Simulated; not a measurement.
# Vibrational spectrum of crystalline MgSe

MgSe, cubic, space group Fm3̄m (No. 225); a = 5.508 Å. Frequencies computed with PBE from force constants that density-functional perturbation theory gave on 4 × 4 × 4 wavevectors, at the computed lattice constants. The density of states beside it is slightly smoothed.

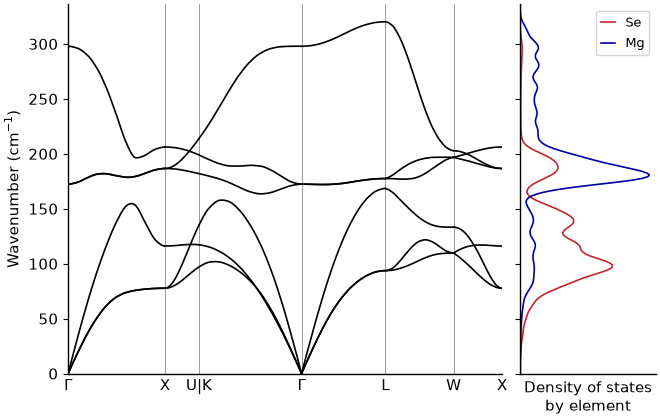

## Questions

1. What is the highest frequency on the path, in cm⁻¹ and in THz?
2. What do the slopes of the acoustic branches at Γ tell?
3. Which of the acoustic branches coincide along a line from Γ?
4. How many atoms does the primitive cell hold, judging by the number of branches?

## Answers

1. 320 cm⁻¹, which is 9.60 THz.
2. The slopes of the acoustic branches next to Γ give speeds of sound towards X of 3.2 km/s for the two transverse waves and 5.5 km/s for the longitudinal one.
3. Along Γ–X, for example, the two lowest branches coincide: they are the transverse acoustic pair, which reaches 77.7 cm⁻¹ at X.
4. Two: there are 6 branches, three for each atom.

In the lowest 30 % of the frequency range Se has 82 % of the density of states, in the highest quarter Mg has 94 %. The LO–TO splitting is included. It puts the highest mode at Γ, approached from X, at 298 cm⁻¹; without it all modes there would lie at 172 cm⁻¹ or below.

Cost of the run (DFPT phonons, PBE, MgSe, 2 atoms, k-mesh 12×12×12, cutoff 420 eV, q-mesh 4×4×4): 3.5 min of wall time on 4 threads of Arm Neoverse V2, shared host.
